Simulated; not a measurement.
# Band structure of AgBr

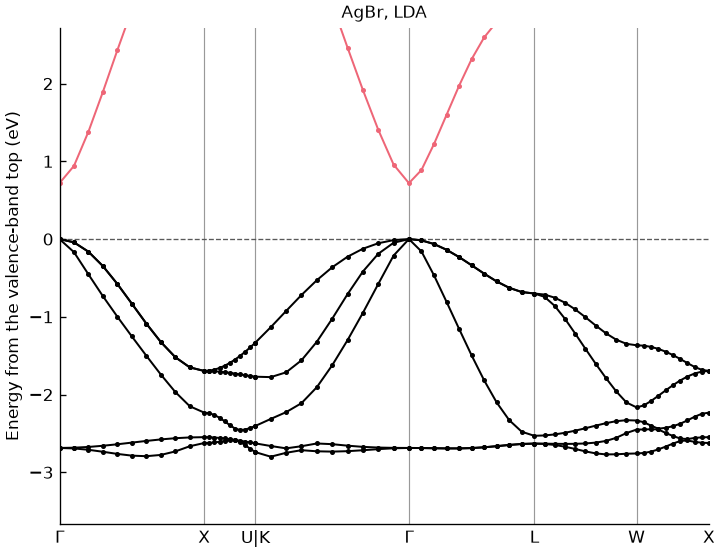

AgBr (space group F4̄3m, No. 216), a = 6.112 Å. The plot shows bands computed with LDA (a plane-wave cutoff of 420 eV and 6 × 6 × 6 k-points). Dots are the computed points. Zero is the top of the valence band.

Both band edges lie at Γ on this path. The gap is 0.72 eV and direct on this path, to within 0.01 eV. The uppermost set of filled bands, five in number, spans 2.8 eV on these lines. Gaps from LDA tend to fall short of measured ones, often by a third or more. The run leaves out spin–orbit coupling, which splits some of these bands by up to a few tenths of an eV. This is not the usual form of AgBr, which has the space group Fm3̄m.

Run time: 3 s on 4 threads of Arm Neoverse V1, shared host (SCF and bands, LDA, AgBr, 2 atoms, k-mesh 6×6×6, cutoff 420 eV).
